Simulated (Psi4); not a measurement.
# CH3N (SMILES C=N): revPBE/cc-pVTZ

Aim: the energy change on altering one bond length of CH3N at revPBE/cc-pVTZ, from 2 runs. 

The results are computed with Psi4 1.11.

1 further run of the same task is left out (set aside as unsound or not needed).

**Experimental background.**

NIST CCCBDB quotes, for the gas: dipole moment 2 D.

The runs below are set against these values where they give the same quantity.

**1. The system as given**

CH3N: 5 atoms, total charge 0, spin state singlet. As SMILES, `C=N`. The shape is that of a PBE0-D4/def2-TZVP optimisation.

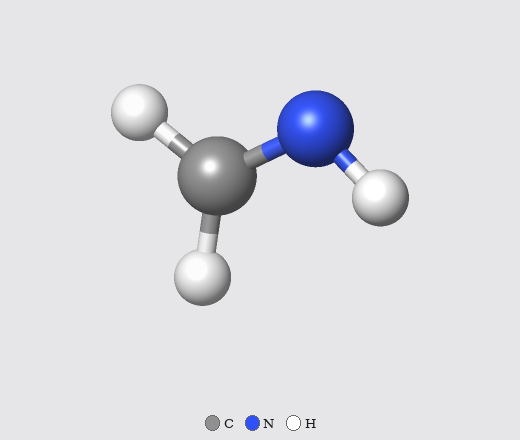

Viewed from a chosen angle; carbon grey, nitrogen blue, hydrogen white.

**2. Energy and gradient at revPBE/cc-pVTZ**

File job.json:

```json
{
  "schema_name": "qcschema_input",
  "schema_version": 1,
  "molecule": {
    "schema_name": "qcschema_molecule",
    "schema_version": 2,
    "symbols": ["C", "N", "H", "H", "H"],
    "geometry": [-0.07029781, -0.73037915, 0.07180959, 1.17767732, 1.2364478, -0.42688913, -2.06017942, -0.75702429, 0.64760914, 0.8645497, -2.56416938, -0.06840809, 0.08825021, 2.81531398, -0.22412152],
    "molecular_charge": 0,
    "molecular_multiplicity": 1,
    "fix_symmetry": "c1"
  },
  "driver": "gradient",
  "model": {
    "method": "revpbe",
    "basis": "cc-pVTZ"
  },
  "keywords": {
    "puream": true,
    "e_convergence": 1e-09,
    "d_convergence": 1e-08,
    "scf_type": "pk",
    "dft_radial_points": 99,
    "dft_spherical_points": 590
  }
}
```

On the command line:

```console
$ psi4 --qcschema job.json -n 1 --memory 1600MB
```

stdout:

```text
[...]
  Running in c1 symmetry.
[...]
  Nuclear repulsion =   33.051917221447297
[...]
  Multiplicity = 1
[...]
  Nalpha       = 8
  Nbeta        = 8
[...]
    Number of basis functions: 102
[...]
   @RKS iter   1:   -94.37524296542712   -1.83687e-01   7.39364e-03 DIIS/ADIIS
[...]
   @RKS iter  10:   -94.63870631507253   -1.51061e-11   8.22328e-09 DIIS
[...]
    Orbital Energies [Eh]
    ---------------------
    Doubly Occupied:
       1A    -13.992406     2A     -9.938621     3A     -0.829950
       4A     -0.561425     5A     -0.451203     6A     -0.379847
       7A     -0.301571     8A     -0.225048
[...]
  @RKS Final Energy:   -94.63870631507253
   => Energetics <=
    Nuclear Repulsion Energy =             33.0519172214472974
    One-Electron Energy =                -192.3527771764017302
    Two-Electron Energy =                  78.0507402405514199
    DFT Exchange-Correlation Energy =     -13.3885866006695142
    Empirical Dispersion Energy =           0.0000000000000000
    VV10 Nonlocal Energy =                  0.0000000000000000
    Total Energy =                        -94.6387063150725254
[...]
 Multipole Moments:
 ------------------------------------------------------------------------------------
     Multipole            Electronic (a.u.)      Nuclear  (a.u.)        Total (a.u.)
 ------------------------------------------------------------------------------------
 L = 1.  Multiply by 2.5417464519 to convert [e a0] to [Debye]
 Dipole X            :          0.6242469           -1.2954626           -0.6712158
 Dipole Y            :          0.5357217           -0.6646495           -0.1289278
 Dipole Z            :         -0.2178411            0.4205186            0.2026775
 Magnitude           :                                                    0.7129033
[...]
  -Total Gradient:
     Atom            X                  Y                   Z
    ------   -----------------  -----------------  -----------------
       1        0.008639122808     0.010869219730    -0.003260149065
       2       -0.016906876629    -0.011244601844     0.005671165306
       3        0.005752576267     0.001487142822    -0.001763043933
       4       -0.002122713208     0.005279699323     0.000239580009
       5        0.004636769750    -0.006389194641    -0.000887388787
[...]
```

The result, in JSON:

```text
{
 "driver": "gradient",
 "model": {
  "method": "revpbe",
  "basis": "cc-pVTZ"
 },
 "success": true,
 "return_result": [0.008639122807849647, 0.010869219730141738, -0.0032601490651395088, -0.016906876628656087, -0.011244601843687752, 0.005671165306390724, 0.005752576267277071, 0.0014871428216695851, -0.0017630439326244834, -0.002122713207941232, 0.005279699323422787, 0.00023958000931348367, 0.004636769750338138, -0.0063891946411704925, -0.0008873887867985181],
 "properties": {
  "calcinfo_nbasis": 102,
  "calcinfo_nmo": 102,
  "calcinfo_nalpha": 8,
  "calcinfo_nbeta": 8,
  "calcinfo_natom": 5,
  "nuclear_repulsion_energy": 33.0519172214473,
  "return_energy": -94.63870631507253,
  "return_gradient": [0.008639122807849647, 0.010869219730141738, -0.0032601490651395088, -0.016906876628656087, -0.011244601843687752, 0.005671165306390724, 0.005752576267277071, 0.0014871428216695851, -0.0017630439326244834, -0.002122713207941232, 0.005279699323422787, 0.00023958000931348367, 0.004636769750338138, -0.0063891946411704925, -0.0008873887867985181],
  "scf_one_electron_energy": -192.35277717640173,
  "scf_two_electron_energy": 78.05074024055142,
  "scf_xc_energy": -13.388586600669514,
  "scf_dipole_moment": [-0.671215763370025, -0.12892784285727976, 0.20267747604616831],
  "scf_total_energy": -94.63870631507253,
  "scf_total_gradient": [0.008639122807849647, 0.010869219730141738, -0.0032601490651395088, -0.016906876628656087, -0.011244601843687752, 0.005671165306390724, 0.005752576267277071, 0.0014871428216695851, -0.0017630439326244834, -0.002122713207941232, 0.005279699323422787, 0.00023958000931348367, 0.004636769750338138, -0.0063891946411704925, -0.0008873887867985181],
  "scf_iterations": 10
 }
}
```

Run time: 25 s. Hardware: 1 thread of Intel Xeon Platinum 8375C at 2.90GHz (Ice Lake), shared host; peak memory 0.71 GiB.

**3. The distorted shape: a single-point energy at revPBE/cc-pVTZ**

File input.inp:

```
memory 1600 mb

molecule molecule1 {
  0 1
  C
  N 1 R2
  H 1 R3 2 A3
  H 1 R4 3 A4 2 D4
  H 2 R5 1 A5 4 D5

  R2 = 1.6387
  R3 = 1.096289
  A3 = 124.89043
  R4 = 1.091746
  A4 = 116.2758
  D4 = 179.99888
  R5 = 1.020748
  A5 = 110.97284
  D5 = 179.99943
  units angstrom
  symmetry c1
}

set {
  basis cc-pVTZ
  puream true
  e_convergence 1e-09
  d_convergence 1e-08
  scf_type pk
  dft_radial_points 99
  dft_spherical_points 590
}

e_tot, wfn = energy("revpbe", return_wfn=True)
oeprop(wfn, "LOWDIN_CHARGES", "QUADRUPOLE", "MULLIKEN_CHARGES", title="REVPBE")
```

On the command line:

```console
$ psi4 -n 1 input.inp input.out
```

input.out:

```text
[...]
  Running in c1 symmetry.
[...]
  Nuclear repulsion =   28.164232678709865
[...]
  Multiplicity = 1
[...]
  Nalpha       = 8
  Nbeta        = 8
[...]
    Number of basis functions: 102
[...]
   @RKS iter   1:   -94.38424201468183   -5.48932e-01   5.83302e-03 ADIIS/DIIS
[...]
   @RKS iter  12:   -94.55680662233431   -4.57590e-12   3.84906e-09 DIIS
[...]
    Orbital Energies [Eh]
    ---------------------
    Doubly Occupied:
       1A    -14.029612     2A     -9.983249     3A     -0.738846
       4A     -0.594812     5A     -0.410473     6A     -0.372691
       7A     -0.246517     8A     -0.243438
[...]
  @RKS Final Energy:   -94.55680662233431
   => Energetics <=
    Nuclear Repulsion Energy =             28.1642326787098654
    One-Electron Energy =                -182.6661733776398933
    Two-Electron Energy =                  73.1337026192163080
    DFT Exchange-Correlation Energy =     -13.1885685426205956
    Empirical Dispersion Energy =           0.0000000000000000
    VV10 Nonlocal Energy =                  0.0000000000000000
    Total Energy =                        -94.5568066223343067
[...]
 Multipole Moments:
 ------------------------------------------------------------------------------------
     Multipole            Electronic (a.u.)      Nuclear  (a.u.)        Total (a.u.)
 ------------------------------------------------------------------------------------
 L = 1.  Multiply by 2.5417464519 to convert [e a0] to [Debye]
 Dipole X            :         -0.0000000            0.0000079            0.0000079
 Dipole Y            :         -0.2688404            0.7525339            0.4836935
 Dipole Z            :          0.8434479           -1.5114937           -0.6680458
 Magnitude           :                                                    0.8247695
 L = 2.  Multiply by 1.3450342976 to convert [e a0^2] to [Debye ang]
 Quadrupole XX       :        -10.6518440            0.0000000          -10.6518440
 Quadrupole XY       :         -0.0001245            0.0001610            0.0000366
[...]
  Mulliken Charges: (a.u.)
   Center  Symbol    Alpha    Beta     Spin     Total
       1     C     3.04976  3.04976  0.00000 -0.09953
       2     N     3.63375  3.63375  0.00000 -0.26751
       3     H     0.44737  0.44737  0.00000  0.10526
       4     H     0.43851  0.43851  0.00000  0.12297
       5     H     0.43060  0.43060  0.00000  0.13881
   Total alpha =  8.00000, Total beta =  8.00000, Total charge =  0.00000
  Lowdin Charges: (a.u.)
   Center  Symbol    Alpha    Beta     Spin     Total
       1     C     2.91781  2.91781  0.00000  0.16438
[...]
```

Run time: 19 s. Hardware: 1 thread of Intel Xeon Platinum 8375C at 2.90GHz (Ice Lake), shared host; peak memory 0.7 GiB.

**4. What came out**

At revPBE/cc-pVTZ:

```
                                                         quantity         value
                                        first shape: total energy  -94.63871 Eh
                                       first shape: dipole moment        1.81 D
                                         first shape: HOMO energy      -6.12 eV
                                         first shape: LUMO energy      -1.44 eV
                                       first shape: HOMO–LUMO gap       4.68 eV
                            first shape: largest force on an atom    1.084 eV/Å
                                    distorted shape: total energy  -94.55681 Eh
                                   distorted shape: dipole moment        2.10 D
                                     distorted shape: HOMO energy      -6.62 eV
                                     distorted shape: LUMO energy      -3.37 eV
                                   distorted shape: HOMO–LUMO gap       3.25 eV
energy change with the C1–N2 bond stretched from 1.261 to 1.639 Å      2.229 eV
```

With the C1–N2 bond stretched from 1.261 to 1.639 Å the energy rises by 2.23 eV (51 kcal/mol). The first shape isn't relaxed at this level, so the change isn't measured from a minimum. The largest force (first shape) is 1.08 eV/Å: the shape isn't a stationary point for this species at this level. Experiment gives 2.00 D for the dipole moment (NIST CCCBDB), so the computed value is 0.19 D (9 %) too low. Mulliken charges (distorted shape) run from -0.27 on N2 to +0.14 on H5.
